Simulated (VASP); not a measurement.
**GaAs (F-43m) under biaxial strain in the (110) plane**

Strain engineering needs slopes: what does biaxial strain in the (110) plane do to the lattice and the band edges of GaAs?

Method: LDA; plane waves and PAW (Ga_d, As), in the first sound run; inputs show where later runs differ, in VASP 6.6.1.

**1. The structure**

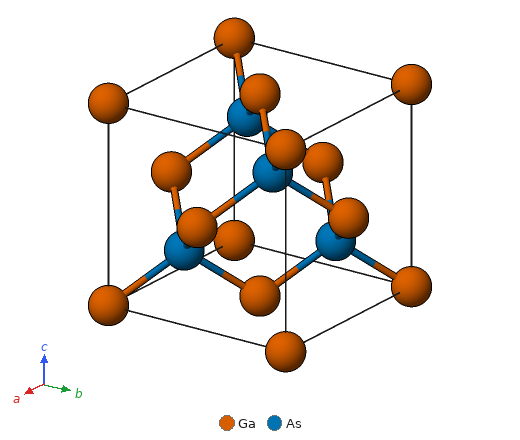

The starting structure, seen from a free direction (gallium orange, arsenic blue). This picture shows the conventional cell, with its axes. Bonds to atoms that aren't drawn are left out. Some periodic images of atoms are drawn too.

**2. Relax the crystal, LDA**

The series starts from the cell that this level prefers, so that zero strain is near zero stress.

This step took 2 runs in a row; the last is shown.

Level: LDA; plane waves and PAW (Ga_d, As).

Contents of INCAR:

```
SYSTEM = GaAs
PREC = Accurate
ENCUT = 450
EDIFF = 1E-07
NELM = 120
ISMEAR = 0
SIGMA = 0.02
LREAL = .FALSE.
ALGO = Normal
GGA = CA
NBANDS = 15
LASPH = .TRUE.
LORBIT = 11
LWAVE = .FALSE.
LCHARG = .FALSE.
KPAR = 16
IBRION = 2
NSW = 40
ISIF = 3
EDIFFG = -0.005
POTIM = 0.4
```

Contents of POSCAR:

```
GaAs
1.0
    0.0000000000      2.8045101865      2.8045101865
    2.8045101865      0.0000000000      2.8045101865
    2.8045101865      2.8045101865      0.0000000000
Ga As
1 1
Direct
    0.0000000000      0.0000000000      0.0000000000
    0.2500000000      0.2500000000      0.2500000000
```

Contents of KPOINTS:

```
Automatic mesh
0
Gamma
9 9 9
0 0 0
```

PAW data sets: Ga_d and As (LDA family, release 64).

Started as:

```console
$ mpirun -np 16 vasp_std
```

Output:

```text
[banner, memory and clock lines left out]
running   16 mpi-ranks, on    1 nodes
[...]
|                                                                             |
|           W    W    AA    RRRRR   N    N  II  N    N   GGGG   !!!           |
|           W    W   A  A   R    R  NN   N  II  NN   N  G    G  !!!           |
|           W    W  A    A  R    R  N N  N  II  N N  N  G       !!!           |
|           W WW W  AAAAAA  RRRRR   N  N N  II  N  N N  G  GGG   !            |
|           WW  WW  A    A  R   R   N   NN  II  N   NN  G    G                |
|           W    W  A    A  R    R  N    N  II  N    N   GGGG   !!!           |
|                                                                             |
|     For optimal performance we recommend to set                             |
|       NCORE = 2 up to number-of-cores-per-socket                            |
|     NCORE specifies how many cores store one orbital (NPAR=cpu/NCORE).      |
|     This setting can greatly improve the performance of VASP for DFT.       |
[...]
|     Unfortunately you need to use the default for GW and RPA                |
|     calculations (for HF NCORE is supported but not extensively tested      |
|     yet).                                                                   |
|                                                                             |

 LDA part: xc-table for (Slater(with rela. corr.)+CA(PZ))
 , standard interpolation
 POSCAR, INCAR and KPOINTS ok, starting setup
[...]
entering main loop
       N       E                     dE             d eps       ncg     rms          rms(c)
DAV:   1     0.761070789534E+02    0.76107E+02   -0.84383E+03  1082   0.154E+03
DAV:   2    -0.376930612883E+01   -0.79876E+02   -0.76840E+02  1190   0.295E+02
DAV:   3    -0.977836301901E+01   -0.60091E+01   -0.59869E+01  1260   0.662E+01
DAV:   4    -0.987247987617E+01   -0.94117E-01   -0.94097E-01  1279   0.920E+00
[...]
DAV:  11    -0.963942157996E+01   -0.48186E-05   -0.65579E-06  1218   0.396E-02    0.241E-03
DAV:  12    -0.963942147190E+01    0.10805E-06   -0.45001E-07  1295   0.954E-03    0.191E-03
DAV:  13    -0.963942147271E+01   -0.80672E-09   -0.67322E-08   875   0.215E-03
   1 F= -.96394215E+01 E0= -.96394215E+01  d E =-.963942E+01
[...]
reached required accuracy - stopping structural energy minimisation
```

Wall time 3 s (16 MPI ranks of Intel Xeon 6975P-C (Granite Rapids), shared host); peak memory 2.4 GiB.

Lines that name or quote the potential files are left out of all logs, and their timing lines are given in words.

From OUTCAR (step 2):

```text
  Total       -0.0019191     -0.0019191     -0.0019191      0.0000000      0.0000000      0.0000000
  in kB       -0.0696953     -0.0696953     -0.0696953      0.0000000      0.0000000      0.0000000
  external PRESSURE =      -0.0696953 kB  Pullay stress =       0.0000000 kB

 POSITION                                       TOTAL-FORCE (eV/Angst)
 -----------------------------------------------------------------------------------
      0.00000      0.00000      0.00000        -0.000000     -0.000000     -0.000000
      1.40226      1.40226      1.40226         0.000000      0.000000      0.000000
 -----------------------------------------------------------------------------------
    total drift:                                0.000001      0.000001      0.000001

  FREE ENERGIE OF THE ION-ELECTRON SYSTEM (eV)
  ---------------------------------------------------
  free  energy   TOTEN  =        -9.6394214727 eV

  energy  without entropy=       -9.6394214727  energy(sigma->0) =       -9.63942147

 reached required accuracy - stopping structural energy minimisation

[... 3 further parts left out ...]
[key lines of the parts left out:]
E-fermi :   4.1426
```

Numbers from this step:

```
energy(sigma→0) of the program : -9.6394 eV
stress, compression positive   : -0.01 along [110], -0.01 across it (mean), GPa
volume                         : 44.117 Å³
ionic steps                    : 1
```

**3. Strain along the normal, LDA**

One member in full: the plane is strained by -1 %, and the strain along the normal is moved by secant steps until the normal stress is under 0.012 GPa or five steps are spent; the atoms relax at each step.

This step took 2 runs, each at a new trial strain with the atoms of the one before; the last is shown.

Level: LDA; plane waves and PAW (Ga_d, As); cell typed or built by script.

INCAR: that of step 2 with these lines changed.

```diff
@@ -15,7 +15,7 @@
 LCHARG = .FALSE.
-KPAR = 16
-IBRION = 2
-NSW = 40
-ISIF = 3
-EDIFFG = -0.005
-POTIM = 0.4
+KPAR = 4
+IBRION = 1
+NSW = 25
+ISIF = 2
+EDIFFG = -0.004
+POTIM = 0.3
```

Contents of POSCAR:

```
GaAs
1.0
    0.0221538720      2.7986189570      2.7764650850
    2.7986189570      0.0221538720      2.7764650850
    2.8207728290      2.8207728290      0.0000000000
Ga As
1 1
Direct
    0.0011906190      0.0011906190      0.9988093810
    0.2488093810      0.2488093810      0.2511906190
```

KPOINTS is that of step 2.

Started as:

```console
$ mpirun -np 4 vasp_std
```

Output:

```text
[banner, memory and clock lines left out]
running    4 mpi-ranks, on    1 nodes
[...]
LDA part: xc-table for (Slater(with rela. corr.)+CA(PZ))
 , standard interpolation
 POSCAR, INCAR and KPOINTS ok, starting setup
[...]
entering main loop
       N       E                     dE             d eps       ncg     rms          rms(c)
DAV:   1     0.767603915120E+02    0.76760E+02   -0.83854E+03  3828   0.154E+03
DAV:   2    -0.386687735940E+01   -0.80627E+02   -0.77193E+02  4226   0.297E+02
DAV:   3    -0.978194016787E+01   -0.59151E+01   -0.58956E+01  4534   0.663E+01
DAV:   4    -0.987323763125E+01   -0.91297E-01   -0.91282E-01  4583   0.917E+00
[...]
DAV:  11    -0.963461830506E+01   -0.47309E-05   -0.67437E-06  4443   0.401E-02    0.262E-03
DAV:  12    -0.963461819045E+01    0.11461E-06   -0.49109E-07  4625   0.100E-02    0.202E-03
DAV:  13    -0.963461819098E+01   -0.52387E-09   -0.67911E-08  3219   0.226E-03
   1 F= -.96346182E+01 E0= -.96346182E+01  d E =-.963462E+01
 BRION: g(F)=  0.187E-06 g(S)=  0.000E+00
 reached required accuracy - stopping structural energy minimisation
```

Wall time 14 s (4 MPI ranks); peak memory 0.71 GiB.

Parts of OUTCAR (step 3):

```text
  Total        0.2543349      0.2543349      0.3855330     -0.2519923      0.0000000      0.0000000
  in kB        9.3698810      9.3698810     14.2033112     -9.2835761      0.0000000      0.0000000
  external PRESSURE =      10.9810244 kB  Pullay stress =       0.0000000 kB

 POSITION                                       TOTAL-FORCE (eV/Angst)
 -----------------------------------------------------------------------------------
      2.82077      2.82077      0.00661        -0.000000     -0.000000     -0.001796
      1.41039      1.41039      1.38162         0.000000      0.000000      0.001796
 -----------------------------------------------------------------------------------
    total drift:                                0.000001      0.000001      0.000328

  FREE ENERGIE OF THE ION-ELECTRON SYSTEM (eV)
  ---------------------------------------------------
  free  energy   TOTEN  =        -9.6346181910 eV

  energy  without entropy=       -9.6346181910  energy(sigma->0) =       -9.63461819

[... 1 part as in an earlier step ...]

[... 3 further parts left out ...]
[key lines of the parts left out:]
E-fermi :   4.3920
```

Numbers from this step:

```
energy(sigma→0) of the program : -9.6346 eV
stress, compression positive   : 0.01 along [110], 1.64 across it (mean), GPa
ionic steps                    : 1
```

**4. Band edges, HSE06**

Short lines in KPOINTS_OPT sample the zone centre along and across the axis, for masses, and the other valleys.

Level: HSE06; plane waves and PAW (Ga_d, As); cell typed or built by script.

Contents of INCAR:

```
SYSTEM = GaAs
PREC = Accurate
ENCUT = 450
EDIFF = 1E-06
NELM = 100
ISMEAR = 0
SIGMA = 0.02
LREAL = .FALSE.
ALGO = Normal
LHFCALC = .TRUE.
AEXX = 0.25
GGA = PE
HFSCREEN = 0.2
LASPH = .TRUE.
NBANDS = 14
PRECFOCK = Fast
LWAVE = .FALSE.
LCHARG = .FALSE.
KPAR = 4
```

POSCAR is that of step 3.

Contents of KPOINTS:

```
Automatic mesh
0
Gamma
5 5 5
0 0 0
```

Contents of KPOINTS_OPT:

```
Line mode
6
Line-mode
Reciprocal
  0.00000000   0.00000000   0.00000000
  0.01587242   0.01587242   0.03174485

  0.00000000   0.00000000   0.00000000
 -0.01562311   0.01562311  -0.00000000

  0.31000000   0.31000000   0.00000000
  0.50000000   0.50000000   0.00000000

  0.00000000   0.31000000   0.31000000
  0.00000000   0.50000000   0.50000000

  0.45000000   0.45000000   0.45000000
  0.50000000   0.50000000   0.50000000

  0.45000000   0.00000000   0.00000000
  0.50000000   0.00000000   0.00000000

  0.42500000   0.42500000   0.00000000
  0.42517629   0.44727070   0.02244700

  0.50000000   0.50000000   0.50000000
  0.48437689   0.51562311   0.50000000
```

Started as:

```console
$ mpirun -np 4 vasp_std
```

Output:

```text
[banner, memory and clock lines left out]
running    4 mpi-ranks, on    1 nodes
[...]
|                                                                             |
|               ----> ADVICE to this user running VASP <----                  |
|                                                                             |
|     You enforced a specific xc type in the INCAR file but a different       |
|     [... a line on the potential file left out ...]
|     I HOPE YOU KNOW WHAT YOU ARE DOING!                                     |
|                                                                             |

 LDA part: xc-table for (Slater+PW92), standard interpolation
 found WAVECAR, reading the header
 POSCAR, INCAR and KPOINTS ok, starting setup
[...]
reading WAVECAR
 the WAVECAR file was read successfully
 initial charge from wavefunction
 entering main loop
       N       E                     dE             d eps       ncg     rms          rms(c)
DAV:   1    -0.983822424192E+01   -0.98382E+01   -0.13272E+00  1124   0.230E+01    0.249E+00
DAV:   2    -0.983068661652E+01    0.75376E-02   -0.78219E-02   988   0.469E+00    0.178E+00
DAV:   3    -0.982682758902E+01    0.38590E-02   -0.10426E-02  1044   0.188E+00    0.105E+00
DAV:   4    -0.982598474628E+01    0.84284E-03   -0.16035E-03   970   0.466E-01    0.582E-01
[...]
DAV:   8    -0.982566506252E+01    0.69830E-05   -0.30415E-06   918   0.147E-02    0.563E-02
DAV:   9    -0.982566297337E+01    0.20892E-05   -0.11273E-06   736   0.781E-03    0.305E-02
DAV:  10    -0.982566252222E+01    0.45115E-06   -0.48424E-07   540   0.526E-03
   1 F= -.98256625E+01 E0= -.98256625E+01  d E =-.653275E-36
 Start KPOINTS_OPT (optional k-point list driver)
k-point batch [1-27\48]
       N       E                     dE             ncg
DAV:   1    -0.788792138580E+03   -0.86524E+04      764
DAV:   2    -0.358660040388E+04   -0.27978E+04      780
DAV:   3    -0.381917601394E+04   -0.23258E+03      948
DAV:   4    -0.382707924709E+04   -0.79032E+01      906
DAV:   5    -0.382718015663E+04   -0.10091E+00      960
DAV:   6    -0.382718266653E+04   -0.25099E-02     1094
DAV:   7    -0.382718271013E+04   -0.43605E-04      790
DAV:   8    -0.382718271141E+04   -0.12791E-05      702
DAV:   9    -0.382718271150E+04   -0.88457E-07      648
k-point batch [28-48\48]
       N       E                     dE             ncg
DAV:   1     0.268255155521E+04   -0.12337E+05      612
DAV:   2     0.555981549424E+03   -0.21266E+04      618
DAV:   3     0.396765302583E+03   -0.15922E+03      738
DAV:   4     0.393015358361E+03   -0.37499E+01      814
DAV:   5     0.392966725791E+03   -0.48633E-01      786
DAV:   6     0.392965363692E+03   -0.13621E-02      932
DAV:   7     0.392965347669E+03   -0.16023E-04      664
DAV:   8     0.392965347478E+03   -0.19100E-06      564
```

The job ended after 5.5 min (4 MPI ranks; peak memory 1.1 GiB).

OUTCAR, selected parts (step 4):

```text
  LATTYP: Found a body centered orthorhombic cell.
 ALAT       =     3.9265145787
 B/A-ratio  =     1.0159583293
 C/A-ratio  =     1.4142135624

 Subroutine GETGRP returns: Found  4 space group operations
 (whereof  4 operations were pure point group operations)

The static configuration has the point symmetry C_2v.

 Found     27 irreducible k-points:

   k-points           NKPTS =     27   k-points in BZ     NKDIM =    125   number of bands    NBANDS=     14

   dimension x,y,z NGX =    28 NGY =   28 NGZ =   28
   dimension x,y,z NGXF=    56 NGYF=   56 NGZF=   56

   ENCUT  =  450.0 eV  33.07 Ry    5.75 a.u.   6.82  6.82  6.90*2*pi/ulx,y,z

   NELECT =      18.0000    total number of electrons

  exchange ACFDT corr.  =         0.00000000  see jH, gK, PRB 81, 115126

 E-fermi :   4.2509

 k-point     1 :       0.0000    0.0000    0.0000
  band No.  band energies     occupation
    ...
      5     -13.4257      2.00000
      6     -10.2293      2.00000
      7       3.9418      2.00000
      8       4.0550      2.00000
      9       4.0789      2.00000
     10       5.7790      0.00000
     11       8.5279      0.00000
     12       8.6072      0.00000
     13       8.7115      0.00000
     14      12.7711      0.00000

 k-point     2 :       0.2000   -0.0000    0.0000
  band No.  band energies     occupation
    ...
      5     -13.4259      2.00000
      6      -9.7082      2.00000
      7       0.5838      2.00000
      8       3.3747      2.00000
      9       3.4955      2.00000
     10       6.5509      0.00000
     11       9.3085      0.00000
     12       9.4126      0.00000
     13      10.3360      0.00000
     14      13.8639      0.00000

 POSITION                                       TOTAL-FORCE (eV/Angst)
 -----------------------------------------------------------------------------------
      2.82077      2.82077      0.00661         0.000000      0.000000     -0.000518
      1.41039      1.41039      1.38162        -0.000000     -0.000000      0.000518
 -----------------------------------------------------------------------------------
    total drift:                                0.000005      0.000005      0.000126

  FREE ENERGIE OF THE ION-ELECTRON SYSTEM (eV)
  ---------------------------------------------------
  free  energy   TOTEN  =        -9.8256625222 eV

  energy  without entropy=       -9.8256625222  energy(sigma->0) =       -9.82566252

[... 1 part as in an earlier step ...]

[... 7 further parts left out ...]
```

This run gave:

- energy(sigma→0) of the program: -9.8257 eV

**5. All members**

Hybrid runs start from orbitals of a short LDA run, not shown.

Runs beyond LDA use the data sets made with LDA; this shifts their levels slightly, and their total energies have another zero.

The other members went through these steps as far as the tables show, with the same cutoff and, step by step, the same mesh; 38 runs are not shown. The session took 3.6 core hours (wall time by ranks) on a shared machine.

| in-plane strain (%) | strain along the normal (%) | in-plane stress, tension positive (GPa) | energy above the unstrained row (meV/atom) | gap on the mesh, LDA (eV) |
| --- | --- | --- | --- | --- |
| -2.000 | 1.225 | -3.363 | 9.398 | 0.593 |
| -1.500 | 0.900 | -2.493 | 5.314 | 0.581 |
| -1.000 | 0.580 | -1.643 | 2.402 | 0.564 |
| -0.500 | 0.284 | -0.808 | 0.637 | 0.540 |
| 0 | 0.000 | 0.007 | 0.000 | 0.512 |
| 0.500 | -0.274 | 0.800 | 0.479 | 0.416 |
| 1.000 | -0.541 | 1.573 | 2.035 | 0.321 |
| 1.500 | -0.783 | 2.331 | 4.651 | 0.225 |
| 2.000 | -1.015 | 3.064 | 8.313 | 0.131 |

Slopes at zero strain, from cubics through all rows: strain ratio -0.561, stress over strain 161 GPa.

Band edges at HSE06, counted from the valence-band top at Γ, with one row partly withheld:

| in-plane strain (%) | gap (eV) | conduction band at Γ (eV) | Δ or X valley along z (eV) | Δ or X valley along x (eV) | L valley along [111] (eV) | L valley along [-111] (eV) | second valence level below the top (eV) | third valence level below the top (eV) |
| --- | --- | --- | --- | --- | --- | --- | --- | --- |
| -2.000 | 1.644 | 1.731 | 1.644 | 1.912 | 2.031 | 1.658 | 0.059 | 0.283 |
| -1.500 | 1.719 | 1.719 | 1.767 | 1.944 | 1.991 | 1.719 | 0.040 | 0.209 |
| -1.000 | 1.700 | 1.700 | 1.877 | 1.970 | 1.950 | 1.775 | 0.024 | 0.137 |
| -0.500 | 1.672 | 1.672 | 1.959 | 1.999 | 1.910 | 1.825 | 0.011 | 0.068 |
| 0 | 1.638 | 1.638 | 2.026 | 2.026 | 1.869 | 1.869 | 0.000 | 0.000 |
| 0.500 | 1.532 | 1.532 | 2.010 | 1.986 | 1.763 | 1.843 | 0.058 | 0.066 |
| 1.000 | ? | ? | 1.981 | 1.948 | 1.661 | 1.815 | 0.114 | 0.126 |
| 1.500 | 1.316 | 1.316 | 1.936 | 1.912 | 1.563 | 1.785 | 0.169 | 0.182 |
| 2.000 | 1.205 | 1.205 | 1.881 | 1.877 | 1.467 | 1.753 | 0.224 | 0.235 |

Conduction masses, in electron masses:

| in-plane strain (%) | conduction mass at Γ, along the axis | conduction mass at Γ, across it | L [111] mass, longitudinal | L [111] mass, transverse along [1-10] |
| --- | --- | --- | --- | --- |
| -2.000 | 0.071 | 0.092 | 1.675 | 0.114 |
| -1.500 | 0.072 | 0.086 | 1.652 | 0.114 |
| -1.000 | 0.072 | 0.081 | 1.628 | 0.113 |
| -0.500 | 0.072 | 0.076 | 1.631 | 0.113 |
| 0 | 0.072 | 0.072 | 1.631 | 0.112 |
| 0.500 | 0.071 | 0.068 | 1.620 | 0.112 |
| 1.000 | 0.070 | 0.064 | 1.595 | 0.111 |
| 1.500 | 0.068 | 0.060 | 1.575 | 0.111 |
| 2.000 | 0.066 | 0.057 | 1.578 | 0.110 |

**6. A fit to the known rows**

The quantity to fit is the conduction level at Γ above the mean of the three top valence levels at HSE06: 1.845, 1.802, 1.754, 1.698, 1.638, 1.573, 1.433, 1.358 eV in the rows shown.

A least-squares parabola through the 8 rows shown, with e the strain in %: E = − 0.009099 e² − 0.1225 e + 1.638 (eV), r.m.s. residual 0.0014 eV.

For the withheld row, e = 1, the fit gives 1.5066 eV.

**7. Prediction against calculation**

The calculation gives 1.5049 eV, so the prediction is 0.0017 eV too high, within twice the residual of the fit.

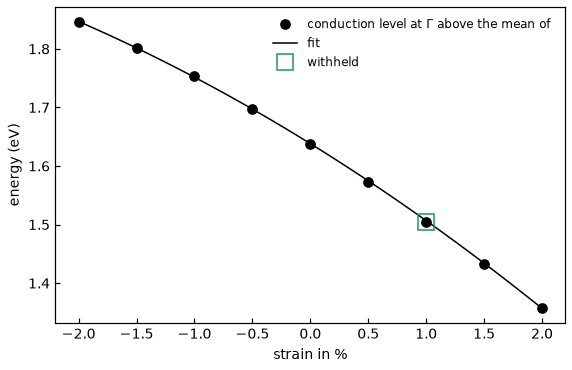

The rows, the fit and the withheld row.

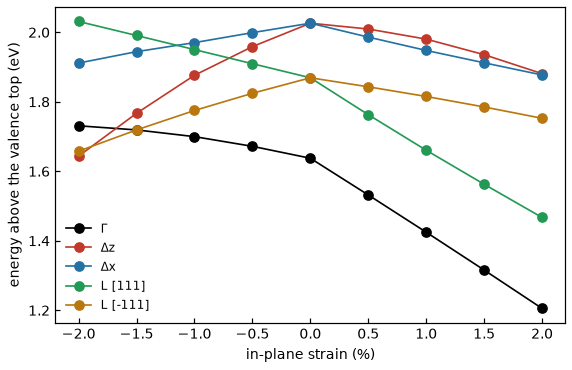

Conduction valleys at HSE06.

**8. Outcome**

```
ratio of normal to in-plane strain                                                                      : -0.561
biaxial modulus                                                                                         : 161 GPa
gap of the unstrained cell, HSE06                                                                       : 1.64 eV
slope at zero strain of the conduction level at Γ above the mean of the three top valence levels, HSE06 : -122 meV per %
error of the predicted row                                                                              : 1.7 meV
```

As a check, the curvature of the energy gives 161 GPa for the same modulus (energy per volume = M × strain²), 0 % from the slope of the stress. At HSE06 the lowest conduction valley is in turn Δ or X, Γ from the first row to the last, and the gap runs between 1.21 and 1.72 eV. Hole masses are left out throughout, since the top bands are degenerate or cross in many series; of conduction masses, those of the Γ, L and (for Si and Ge under (001) strain) Δ valleys are kept where they change by under an eighth between rows. A measured gap of unstrained GaAs is 1.42 eV (arxiv:0805.2212, direct gap E0 at Gamma from PR, 300 K); the static gaps here belong to the lattice relaxed at LDA. HSE06 ran on a coarser mesh than the semilocal levels. Spin-orbit coupling is left out at HSE06, so the valence splittings there lack it. Δ or X levels are the lowest on their line, refined by a parabola unless they lie at X; the gap is read from all points sampled and can differ from the lowest valley by some meV, or by tens of meV where strain moves the valence top off Γ. Temperature, zero-point motion and excitons are left out.

[Lines on the potential files, build, host, timing and source positions are cut from VASP's logs without a mark.]

[Logs are printed without paths, hosts, clocks, repeated set-up lines and the standing remarks that a program may print on its own settings, such as how far it seeks lower states.]

[Hosts, paths, dates, database ids (printed as entryN), source tags and the programs' standing remarks are cut or masked in the printed files.]

[In band tables of VASP the shares of atoms and orbitals are scaled to a sum of 1 inside the atoms' spheres.]
